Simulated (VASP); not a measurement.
# TiAl₃: density of states

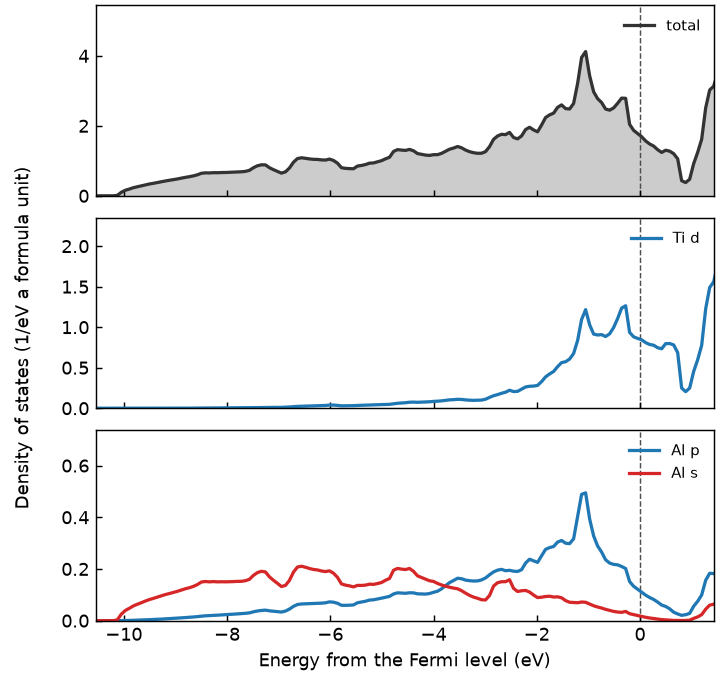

TiAl₃ (space group I4/mmm, No. 139), with a = 3.816 Å and c = 8.552 Å. A PBEsol calculation by VASP (a plane-wave cutoff of 450 eV and 17 × 17 × 17 k-points). The cell was relaxed with PBEsol. Zero is the Fermi level.

The density of states at the Fermi level is 1.7 per eV and formula unit. From about −10.0 eV up to zero the filled states follow one another without a break and hold 13 electrons a formula unit. The run's other 8 electrons a formula unit lie deeper. The curves by orbital count only what lies inside spheres round the atoms. The run says nothing on whether this crystal structure is the stable one.

The run (VASP, SCF and DOS, PBEsol, TiAl3, 4 atoms, k-mesh 17×17×17, cutoff 450 eV) took 3.4 min on 2 MPI ranks of Intel Xeon 6975P-C (Granite Rapids), shared host.
